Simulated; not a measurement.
# EuCd: which moments are parallel?

EuCd (space group Pm3̄m, No. 221). Collinear spins, PBEsol+U. Red arrows stand for moments up, blue ones for moments down; the arrows' direction in space is only a way to draw them. Other atoms are drawn small. Thin lines mark a cell that repeats in the calculation.

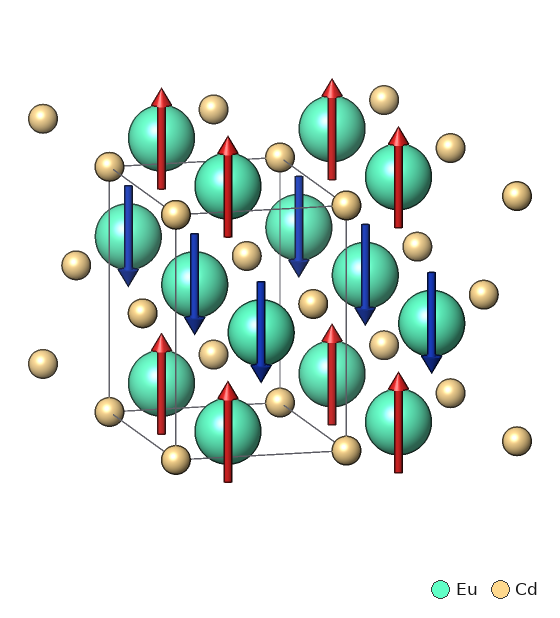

The Eu atoms carry 7.01 μB each, as the program attributes them to the atoms. Counted once each, as many moments point up as down, so the order is antiferromagnetic; the picture shows some atoms more than once. Seen from any one Eu atom, of the 6 Eu at 3.92 Å, 2 are parallel and 4 antiparallel; of the 12 Eu at 5.54 Å, 4 are parallel and 8 antiparallel; all eight Eu at 6.78 Å are parallel. One run doesn't tell whether another order has a lower energy.

Cost of the run (SCF, PBEsol+U, spin-polarised, EuCd, 4 atoms, k-mesh 10×5×10, cutoff 420 eV): 5.4 s of wall time on 4 threads of Intel Xeon 6975P-C (Granite Rapids), shared host.
